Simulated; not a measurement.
## TlSn: an electron-density study

Space group P4/mmm; the calculation finds a residual pressure of about −3 GPa at this fixed cell.

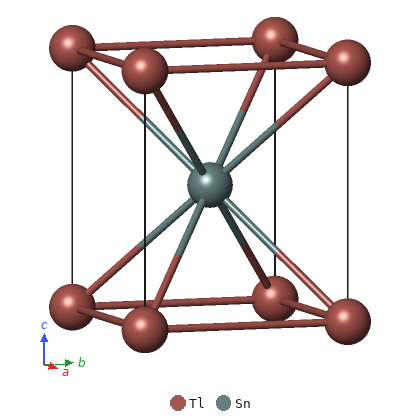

The conventional cell.

```
Tl Sn
1.0
     3.61473    0.00000    0.00000
     0.00000    3.61473    0.00000
     0.00000    0.00000    4.37500
Tl Sn
1 1
Cartesian
  0.0000 0.0000 0.0000
  1.8074 1.8074 2.1875
```

Computed with an electronic-structure code, DFT LDA, scalar-relativistic, plane waves, PAW.

Core electrons are frozen (PAW), so the maps are meaningful between the atoms, not at the nuclei.

### 1. Bonding charge

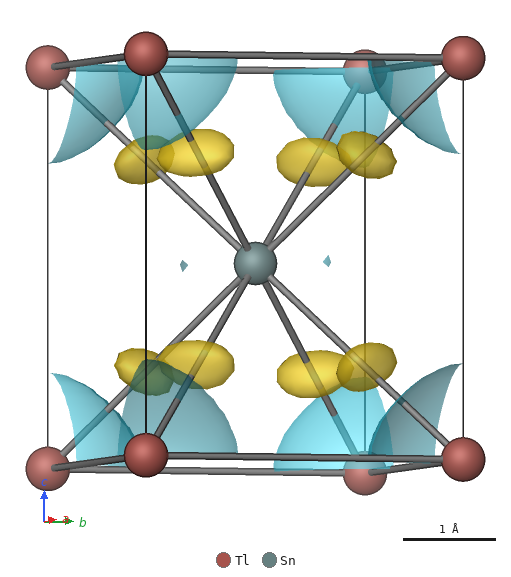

Deformation density (self-consistent density less superposed neutral spherical atoms): yellow surfaces at +0.01 and cyan ones at −0.01 e/Å³, in the conventional cell seen at an oblique angle (the regions close to the nuclei are left out). Cores are masked to 0.9 Å (Tl) and 0.9 Å (Sn).

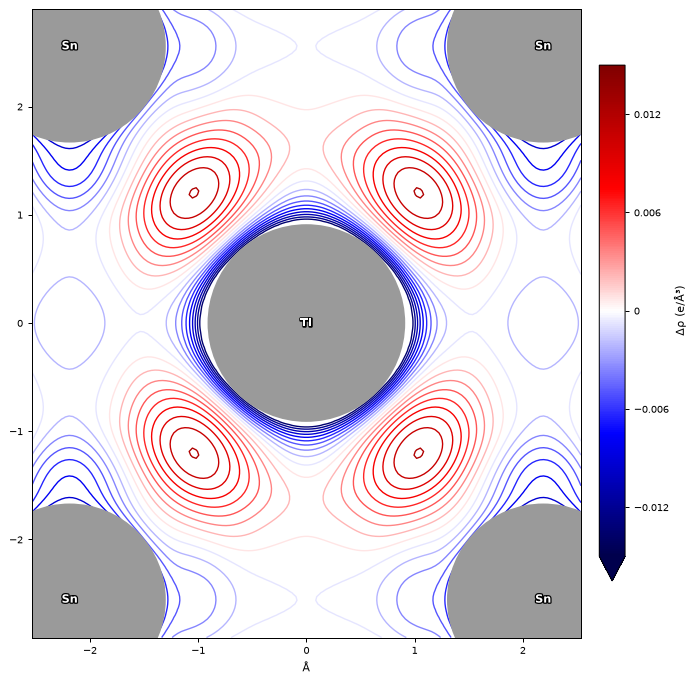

Second picture: a map on the (110) plane of the conventional cell, with grey discs over the atomic cores.

Where does charge go when the atoms form this crystal?

Answer. Sn–Tl (3.36 Å): Δρ is +0.012 e/Å³ at the midpoint.
Over the whole cell, outside the masked cores, the largest gain, 0.012 e/Å³, lies 1.6 Å from a thallium nucleus and 1.8 Å from a tin one, and the largest loss lies at the edge of the masked core of Tl.
The rearranged charge, half the integral of |Δρ|, is about 0.08 e an atom.

### 2. States by energy

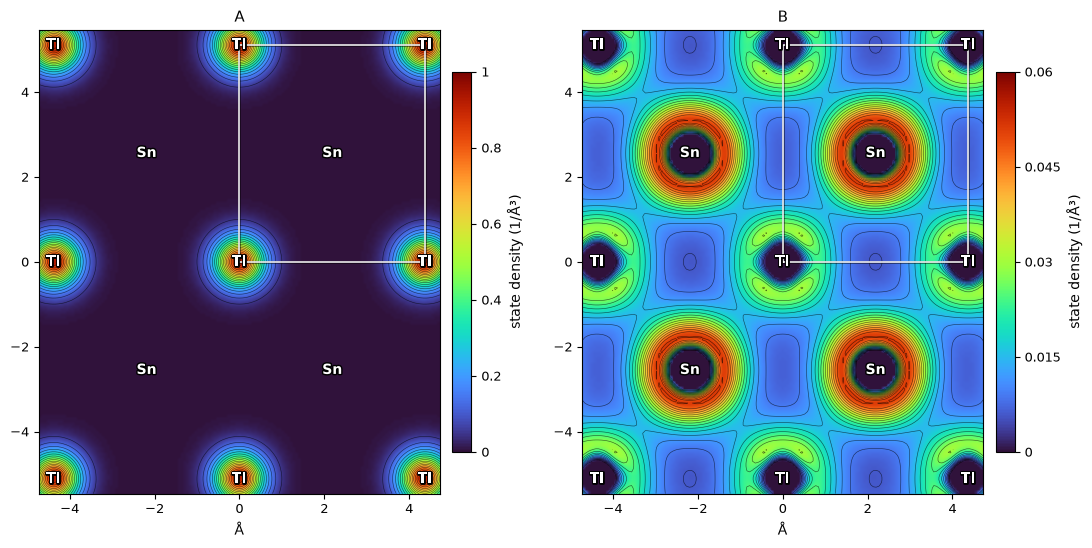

TlSn: densities of the states in two energy windows, on the (110) plane of the conventional cell.

The windows, about the Fermi level, are −11.5 to −10.8 eV and −10.4 to −6.9 eV. Which panel shows which?

Answer. Panel A: −11.5 to −10.8 eV, a separate group of bands, mainly Tl 5d (over 95 %).
Panel B: −10.4 to −6.9 eV, the lower third of the occupied valence band, mainly Sn 5s (40 %), Tl 6p (25 %) and Tl 6s (20 %).
The characters are Löwdin shares on a minimal set of atomic orbitals. At the bottom of an sp band the diffuse p orbitals of such a set take a share of s-like charge between the atoms, so the p share there is overstated.

### 3. Moving an atom

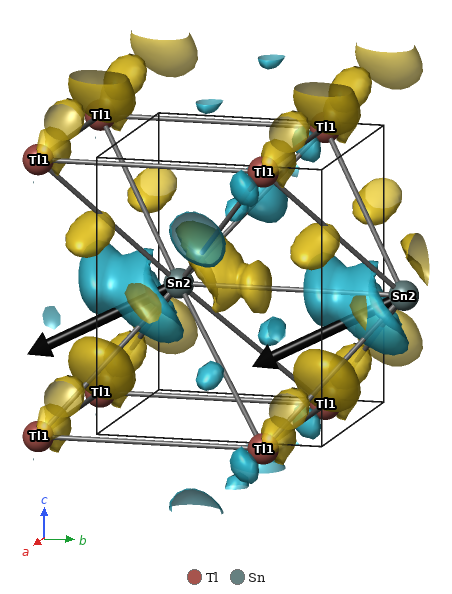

Sn2 was moved by 0.05 Å roughly along [1 −2 −1] in the axes of the cell drawn (arrow, not to scale). Change of the density less the rigid motion of the neutral atom's own density: yellow surfaces at +0.0008 and cyan ones at −0.0008 e/Å³, in the cell of the calculation (origin moved) seen at an oblique angle.

Describe the electronic response.

Answer. About 0.01 e is rearranged in the cell. Outside the cores the largest gain lies at the edge of the masked core of Sn, and the largest loss lies there too, on other sides.

What restoring force does the calculation give for this move?

Answer. The force on it changes by 0.03 eV/Å along the move, against it: a stiffness of about 0.59 eV/Å² for this sublattice shift.

### 4. Change of volume

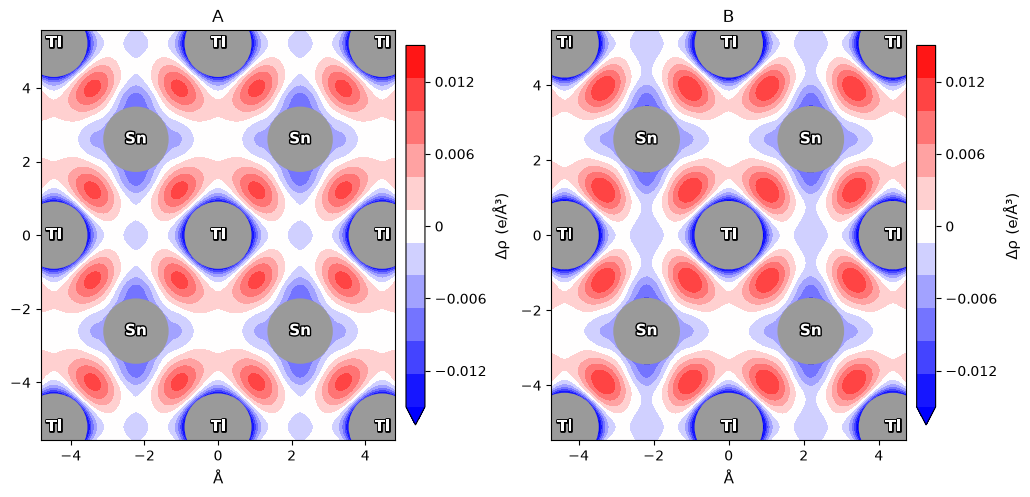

TlSn: deformation density on the (110) plane of the conventional cell at two volumes, with the same fractional coordinates and one colour scale. Grey discs cover the cores. Panel A has 106 % of the volume of panel B.

How do bonds, bonding charge and pressure respond to this change of volume?

Answer. From B to A, Sn–Tl goes from 3.36 to 3.43 Å, and Δρ at its midpoint from +0.012 to +0.010 e/Å³. The pressure is −3.2 GPa in B and −4.9 GPa in A. The rearranged charge is 0.08 e an atom in B and 0.08 e in A.

### 5. Putting it together

The two pressures give a mean stiffness −ΔP/Δln V of about 28 GPa over this range, with the atoms held at their fractional positions.

Run times: 26 s (base cell), 11 s (state densities), 84 s (moved atom) and 25 s (scaled cell), on 1 thread of Arm Neoverse N1 (shared host).
